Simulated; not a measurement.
# Phonon branches of TiCo

TiCo in the cubic space group Pm3̄m, a = 2.985 Å. The plot shows phonons computed with PBE by linear response on a 4 × 4 × 4 mesh of wavevectors, at the computed lattice constants. The density of states beside it is slightly smoothed.

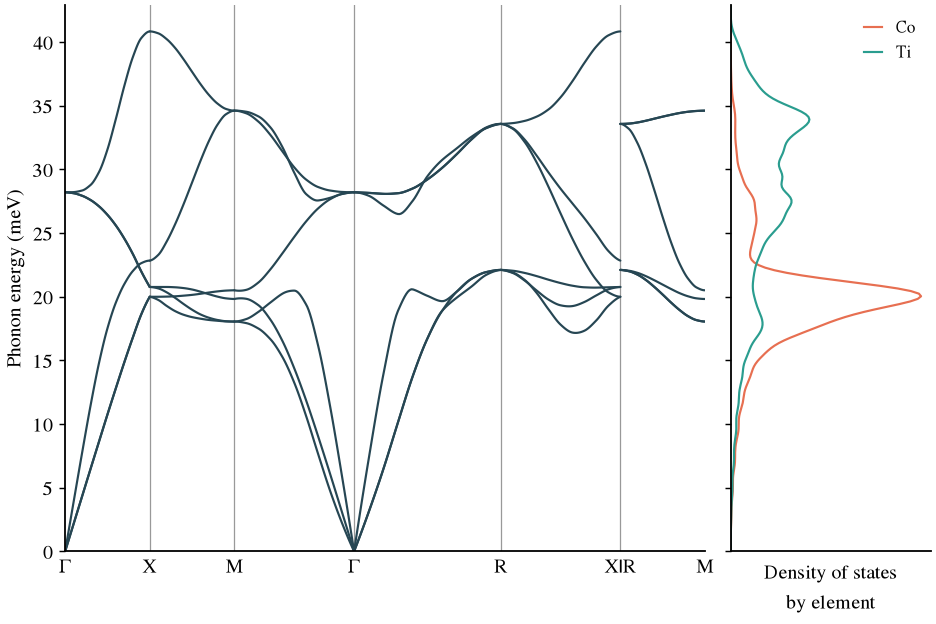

The highest frequency on these lines is 40.8 meV, at X. The slopes of the acoustic branches next to Γ give speeds of sound towards X of 3.1 km/s for the two transverse waves and 5.6 km/s for the longitudinal one. Along Γ–X, for example, the two lowest branches coincide: they are the transverse acoustic pair, which reaches 20.0 meV at X. At 300 K the thermal energy kT corresponds to 25.9 meV; the harmonic heat capacity then reaches 93 % of the classical 3R per mole of atoms.

Whether TiCo takes this structure at room conditions isn't tested here. The run is spin-polarised and ferromagnetic; other magnetic orders weren't compared here.

Cost of the run (DFPT phonons, PBE, spin-polarised, TiCo, 2 atoms, k-mesh 16×16×16, cutoff 420 eV, q-mesh 4×4×4): 8.6 min of wall time on 8 threads of Arm Neoverse V1, shared host.
